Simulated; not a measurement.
KSbO₃: single-point calculation

KSbO₃ (R-3, 10 atoms in the cell), computed with DFT LDA, scalar-relativistic, plane waves, PAW, no spin polarisation.

The structure derives from an entry of the Crystallography Open Database. Figures and captions count atoms from 1; the log counts them from 0 in places.

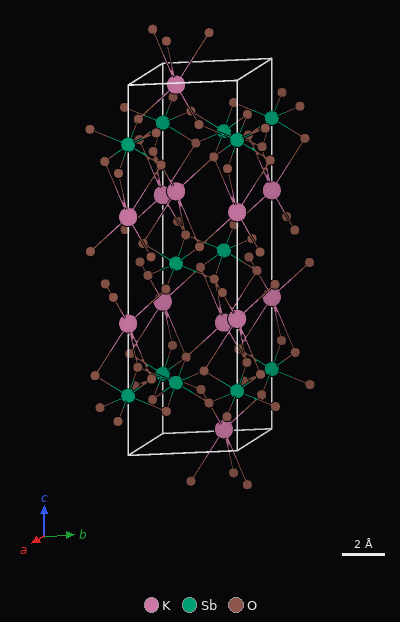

Figure 1. The input geometry (ball-and-stick view of the cell 3 times as large as that of the calculation, set on its symmetry axes, seen slightly off an axis; bonded neighbours outside the cell are drawn too). An atom can appear more than once, as a periodic image.

The input
```yaml
crystal:
  lattice:
    - [-2.6804938296, 4.6427515022, 0.0]
    - [-5.3609876592, 0.0, 0.0]
    - [-2.6804938296, 1.5475838341, 6.0704639943]
  atoms:
    - { symbol: K, position: [0.356, 0.356, 0.932] }
    - { symbol: K, position: [0.644, 0.644, 0.068] }
    - { symbol: Sb, position: [0.161, 0.161, 0.517] }
    - { symbol: Sb, position: [0.839, 0.839, 0.483] }
    - { symbol: O, position: [0.52, 0.23, 0.34] }
    - { symbol: O, position: [0.23, 0.91, 0.34] }
    - { symbol: O, position: [0.91, 0.52, 0.34] }
    - { symbol: O, position: [0.48, 0.77, 0.66] }
    - { symbol: O, position: [0.77, 0.09, 0.66] }
    - { symbol: O, position: [0.09, 0.48, 0.66] }
basis:
  ecutwfc: 420
  fft_grid_basis: typed
kpoints:
  mp_grid: { grid: [6, 6, 6] }
hamiltonian:
  xc: lda
  pseudopotentials: { kind: paw }
scf:
  occupations: { method: gaussian, width: 0.05 }
output:
  forces: true
  stress: true
  eigenvalues: true
  bader: true
  write_density: true
  volumetric_format: npy
  elf: true
```

Hardware: 2 threads of Arm Neoverse N1, 98 GiB of memory available, shared host.

Launch command:
```bash
dft run input.yaml --threads 2 --pin off --max-ram 4096MiB --backend cpu --events-out ev --progress --plain --runs-dir out
```

What the program printed
```
Engine: dft, aarch64-unknown-linux-gnu
Pseudopotentials: kind: paw
Pseudopotential: K, paw, valence charge 9, recommended cutoff 420 eV (normal), K.paw
Pseudopotential: Sb, paw, valence charge 15, recommended cutoff 420 eV (normal), Sb.paw
Pseudopotential: O, paw, valence charge 6, recommended cutoff 420 eV (normal), O.paw
Functional definition: SPW92
  exchange = slater_x
  correlation = pw_c
Crystal: 10 atoms, lattice volume = 151.092 Å³
Basis set: ecut = 420 eV, 2979 PW (Γ)
Bands: 52, of which v1, the nominal top of the filled ones, is band 42 counted from 1 (41 counted from 0)
Symmetry: 6 space group operations
Space group: R-3 (ITA 148), of the structure as read, at distance tolerance 5.3e-5 Å
k-points: 40 of 216
Non-local potential: K, projectors of the file, l = 0: 3, l = 1: 2, l = 2: 2
Non-local potential: Sb, projectors of the file, l = 0: 2, l = 1: 2, l = 2: 2, l = 3: 2
Non-local potential: O, projectors of the file, l = 0: 2, l = 1: 2, l = 2: 1
PAW form: soft (Blöchl's): semilocal exchange-correlation on the pseudo side does not see the compensation charge
PAW frozen core: K, regenerated for the run's functional, and the local potential with it (the file was generated under x = pbe(κ = 0.804, μ = 0.2195149727645171), c = pbe(β = 0.06672455060314922))
PAW frozen core: Sb, regenerated for the run's functional, and the local potential with it (the file was generated under x = pbe(κ = 0.804, μ = 0.2195149727645171), c = pbe(β = 0.06672455060314922))
PAW frozen core: O, regenerated for the run's functional, and the local potential with it (the file was generated under x = pbe(κ = 0.804, μ = 0.2195149727645171), c = pbe(β = 0.06672455060314922))
PAW one-centre angular grid: K, 110 points (default); XC on 64 Gauss nodes
PAW one-centre angular grid: Sb, 590 points (default); XC on 64 Gauss nodes
PAW one-centre angular grid: O, 110 points (default); XC on 64 Gauss nodes
Initial density: superposition of atomic densities (neutral atoms: chi_scale 0, normalization atom), corrected by the library's trained network
Initial wavefunctions: pseudopotential atomic-orbital guess
Functional: x = slater, c = lda
SCF iter   1: F=—  HF=-18995.159294 eV  |F-HF|=—  |Δ(HF+E_count)|=         —  Δρ=1.48e-2  dr2=2.78e-1  ethr=1.77e-3  ⟨swp⟩=7.0  Hψ=9344  notcnv=0  defer=28
preconditioner: auto → Resta (q_TF=auto, 2.474 Å⁻¹)  ε∞=2.9  [insulator: Δε(μ)=1.881 eV  Ē_g=19.873 eV  σ=0.050 eV  W_gap=1.00  n_scr=34 (ndim 8)  ℏωp=27.7 eV  f_vac=0.131  D(μ)=0.00/eV (n_scr^D=0)  ε∞_Penn≈2.9]
SCF iter   2: F=—  HF=-18995.085618 eV  |F-HF|=—  |Δ(HF+E_count)|=   7.37e-2  Δρ=4.81e-3  dr2=1.39e-2  ethr=3.30e-4  ⟨swp⟩=2.4  Hψ=3355  notcnv=0  defer=140
SCF iter   3: F=—  HF=-18995.081529 eV  |F-HF|=—  |Δ(HF+E_count)|=   4.09e-3  Δρ=2.08e-3  dr2=3.44e-3  ethr=1.65e-5  ⟨swp⟩=2.8  Hψ=3662  notcnv=0  defer=140
SCF iter   4: F=—  HF=-18995.080764 eV  |F-HF|=—  |Δ(HF+E_count)|=   7.65e-4  Δρ=9.34e-4  dr2=7.53e-4  ethr=4.09e-6  ⟨swp⟩=1.0  Hψ=1940  notcnv=0  defer=140
SCF iter   5: F=—  HF=-18995.080534 eV  |F-HF|=—  |Δ(HF+E_count)|=   2.30e-4  Δρ=1.94e-4  dr2=4.24e-5  ethr=8.97e-7  ⟨swp⟩=3.0  Hψ=3865  notcnv=0  defer=140
SCF iter   6: F=—  HF=-18995.080525 eV  |F-HF|=—  |Δ(HF+E_count)|=   9.28e-6  Δρ=2.27e-5  dr2=6.89e-7  ethr=5.05e-8  ⟨swp⟩=3.0  Hψ=4011  notcnv=0  defer=140
SCF iter   7: F=-18995.080525 eV  HF=-18995.080525 eV  |F-HF|=4.49e-9  |Δ(HF+E_count)|=   7.59e-8  Δρ=3.60e-6  dr2=1.91e-8  ethr=1.19e-10  ⟨swp⟩=12.3  Hψ=10076  notcnv=0
SCF 1 converged in 7 iterations: F = -18995.080525 eV  dr2 = 1.91e-8
  greatest PAW one-centre occupation: 0.999 electrons in one spin orbital (limit 2), on the Sb atom at site 3 (counted from 0), in its partial waves of l = 2
SCF converged after 7 iterations
Free energy (F): -18995.080525 eV
Harris-Foulkes:  -18995.080525 eV  (|F-HF|=4.49e-9)
Internal energy: -18995.080525 eV  (E = F + TS)
E sigma→0 (E₀):  -18995.080525 eV
Fermi energy:    6.890166 eV
--- Per-component energies (eV) ---
  E_band       = -601.418063
  E_kinetic    = 1979.202749
  E_local      = -7865.290891  (includes V_loc(G=0)·N_el)
  E_nonlocal   = 1080.499583
  E_hartree    = 3294.309222
  E_xc         = -978.081510
  E_vxc        = -1083.718578  (∫ρ·V_xc dr)
  E_paw        = -11237.953685  (= ΣΔE_a)
  E_vpaw       = -1300.745255  (= ΣTr[D̂ρ^β])
  E_aug_tail   = 0.014823  (compensation charges beyond the density's cutoff)
  E_ewald      = -5269.994989
  E_core_change = 2.214176  (= ΣΔE_core)
  E_smearing   = -0.000000  (= −TS)
  E_closure    = 0.000000  (closes the sum)
  Σ components = -18995.080525   (vs F -18995.080525, Δ=0.00e0)
--- Forces (eV/Å), atoms counted from 1 ---
  atom   1  K      0.00000000     0.00000000     0.22591090
  atom   2  K     -0.00000000    -0.00000000    -0.22591090
  atom   3  Sb     0.00000000     0.00000000     0.83927847
  atom   4  Sb    -0.00000000    -0.00000000    -0.83927847
  atom   5  O      1.28400886     1.47409281    -0.96301021
  atom   6  O      0.63459739    -1.84903070    -0.96301021
  atom   7  O     -1.91860625     0.37493789    -0.96301021
  atom   8  O     -1.28400886    -1.47409281     0.96301021
  atom   9  O     -0.63459739     1.84903070     0.96301021
  atom  10  O      1.91860625    -0.37493789     0.96301021
  max |Σ_I F_I| component: 2.22e-16 eV/Å
--- Stress (GPa, compression-positive) ---
       -2.609341       0.000000       0.000000
       -0.000000      -2.609341       0.000000
        0.000000       0.000000       3.967365
  P = ⅓ Tr σ = -0.4171 GPa (-4.171 kbar)
--- Band table (eV; the first three rows and the last of 40) ---
  k-point 0: bands = ["-22.3209", "-22.3209", "-22.2519", "-22.2519", "-22.1953", "-22.1064", "-22.0969", "-22.0969", "-22.0610", "-22.0610", "-21.4878", "-21.2750", "-12.9193", "-10.5822", "-10.5694", "-10.5694", "-9.8202", "-9.8202", "-5.5356", "-5.5356", "-5.0606", "-4.9442", "-4.8918", "-4.8918", "-3.2262", "0.1281", "1.3672", "1.3672", "1.5437", "2.0428", "2.0428", "3.6823", "4.3184", "4.5184", "4.5184", "4.8368", "4.8368", "4.9874", "5.2992", "5.2992", "5.6945", "5.6945", "7.8916", "10.0936", "11.8951", "12.8815", "13.5126", "13.5126", "14.5890", "14.5890", "14.6284", "15.8131"]
  k-point 1: bands = ["-22.3209", "-22.3209", "-22.2519", "-22.2519", "-22.1953", "-22.1065", "-22.0969", "-22.0969", "-22.0610", "-22.0610", "-21.4874", "-21.2751", "-12.9309", "-10.5665", "-10.5665", "-10.5572", "-9.8256", "-9.8256", "-5.5200", "-5.5200", "-5.0701", "-4.9800", "-4.9012", "-4.9012", "-3.2130", "0.1878", "1.3417", "1.3417", "1.5352", "2.0459", "2.0459", "3.6602", "4.3765", "4.5074", "4.5074", "4.8468", "4.8792", "4.8792", "5.2968", "5.2968", "5.6953", "5.6953", "8.0435", "10.0830", "11.6400", "13.0485", "13.5361", "13.5361", "14.5576", "14.5576", "14.7328", "15.7096"]
  k-point 2: bands = ["-22.3209", "-22.3209", "-22.2519", "-22.2519", "-22.1953", "-22.1066", "-22.0969", "-22.0969", "-22.0610", "-22.0610", "-21.4867", "-21.2753", "-12.9536", "-10.5607", "-10.5607", "-10.5073", "-9.8364", "-9.8364", "-5.4870", "-5.4870", "-5.1040", "-5.0354", "-4.9217", "-4.9217", "-3.1866", "0.3054", "1.2935", "1.2935", "1.5206", "2.0484", "2.0484", "3.6492", "4.4648", "4.4917", "4.4917", "4.5758", "4.9530", "4.9530", "5.3022", "5.3022", "5.6886", "5.6886", "8.3501", "10.0537", "11.2312", "13.2650", "13.5892", "13.5892", "14.4866", "14.4866", "14.9650", "15.5736"]
  k-point 39: bands = ["-22.3930", "-22.2926", "-22.2925", "-22.1833", "-22.1580", "-22.1580", "-22.1390", "-22.0650", "-22.0650", "-22.0098", "-21.3817", "-21.3804", "-12.0019", "-11.9968", "-11.0830", "-10.0214", "-9.9956", "-9.4781", "-5.6083", "-5.3085", "-5.2981", "-4.9524", "-4.8860", "-4.8028", "-1.5212", "-1.4957", "1.2011", "1.2299", "1.9082", "2.3655", "3.1460", "3.1902", "3.3808", "4.6032", "4.6475", "4.7318", "4.8003", "5.0274", "5.1336", "5.5963", "5.6512", "5.8767", "9.4683", "9.5574", "11.3543", "12.6866", "12.9862", "13.3678", "13.6386", "14.4165", "14.9044", "14.9419"]
--- Bader charges: 10 sites ---
  site symbol  charge [e]  shift [e]
     0      K      0.8229     0.0002
     1      K      0.8229     0.0002
     2     Sb      2.7159     0.0136
     3     Sb      2.7159     0.0136
     4      O     -1.1796     0.0045
     5      O     -1.1796     0.0045
     6      O     -1.1796     0.0045
     7      O     -1.1796     0.0045
     8      O     -1.1796     0.0045
     9      O     -1.1796     0.0045
  estimated error of the sums over rays = 4.0e-4 e
```

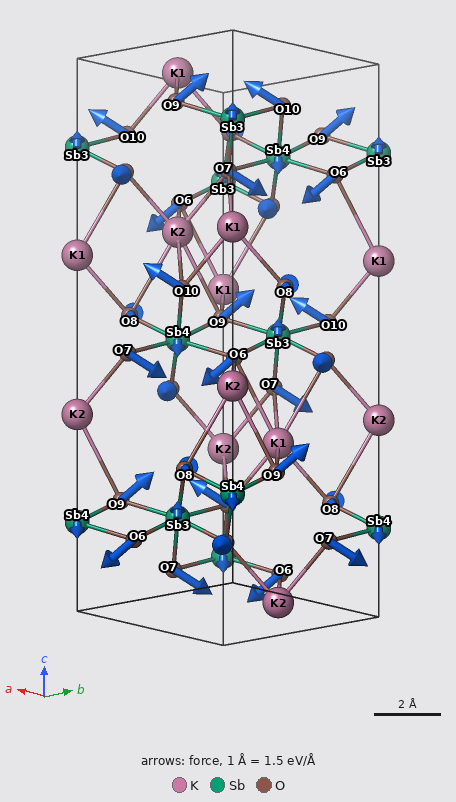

Figure 2. Forces on the atoms as blue arrows (ball-and-stick view of the cell 3 times as large as that of the calculation, set on its symmetry axes, seen at an oblique angle; atoms are numbered from 1 in the order of the input). The largest act on all 6 O atoms (2.18 eV/Å); Sb3, Sb4 (0.84 eV/Å). The geometry is not a stationary point of this energy.

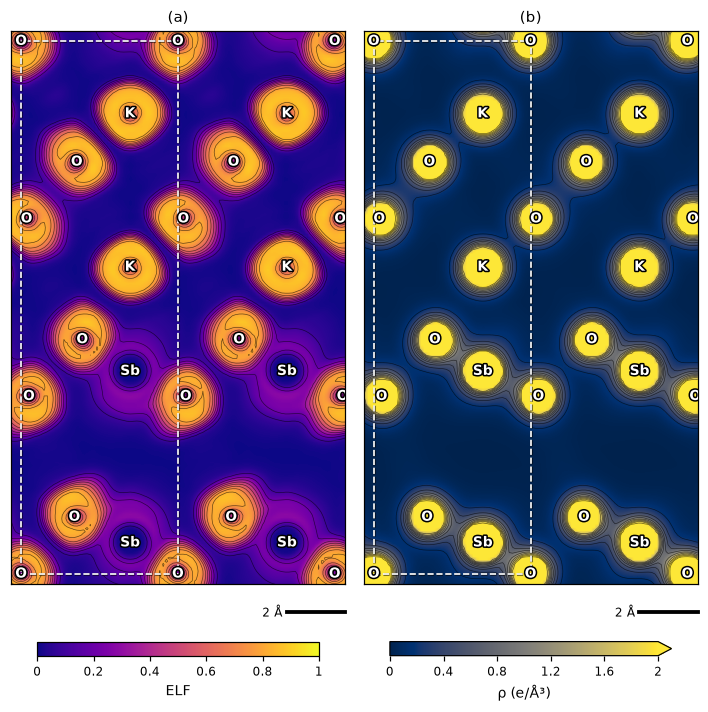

Figure 3. (a) ELF; (b) valence electron density on the (100) plane of the conventional cell. Sb–O (1.96 Å): ρ is about 0.88 e/Å³ halfway; the ELF is about 0.35 at the midpoint. K–O (2.46 Å): ρ at the midpoint is about 0.22 e/Å³; the ELF peaks at about 0.85 in the valence shell of O, 0.6 Å from its nucleus, and drops to about 0.05 between the two atoms, which marks a closed-shell, largely ionic contact. Sb–O (2.09 Å): the density is about 0.68 e/Å³ at the midpoint; the ELF is about 0.35 at the midpoint. Away from the nuclei the density in this plane falls to 0.003 e/Å³ at its lowest. The strong features right at K lie inside the PAW spheres (semicore, d or f shells) and say nothing about bonding. Core electrons are frozen (PAW), so the fields are smoothed inside the atomic spheres.

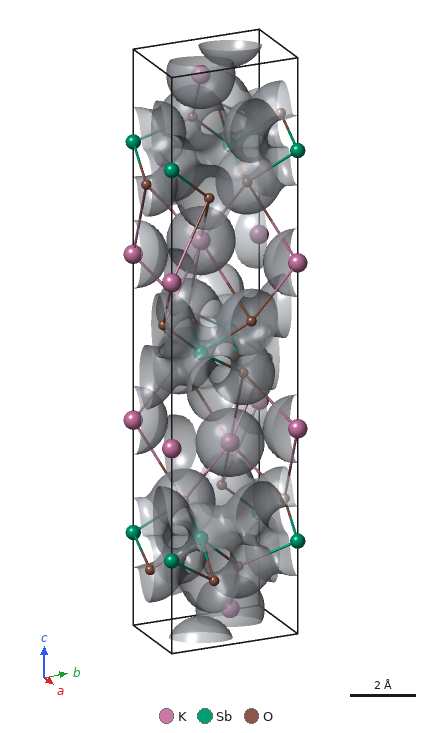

Figure 4. Isosurface of the valence electron density at 0.3 e/Å³ (grey), seen slightly off an axis. Sticks mark near contacts. The outline is the cell set on symmetry axes. At this value the density is joined into sheets; it holds about 90 % of the electrons treated as valence (semicore included). It is pinched off along the K–O (2.46 Å) contacts. On the grid the lowest density along these lines, outside the cores, is 0.88 e/Å³ (Sb–O, 1.96 Å), 0.21 e/Å³ (K–O, 2.46 Å) and 0.68 e/Å³ (Sb–O, 2.09 Å).

Summary

```json
{"quantity": "outcome", "value": "converged"}
{"quantity": "space group (tolerance 0.01 Å)", "value": "R-3 (148)"}
{"quantity": "electrons treated", "value": "84"}
{"quantity": "free energy", "value": "−18995.0805 eV"}
{"quantity": "Fermi energy", "value": "6.890 eV"}
{"quantity": "gap on the k-point mesh", "value": "2.01 eV"}
{"quantity": "pressure", "value": "−0.42 GPa"}
{"quantity": "largest force (length of the vector)", "value": "2.179 eV/Å"}
{"quantity": "wall time", "value": "87 s (CPU time 2.9 min)"}
{"quantity": "peak memory", "value": "0.54 GiB"}
```
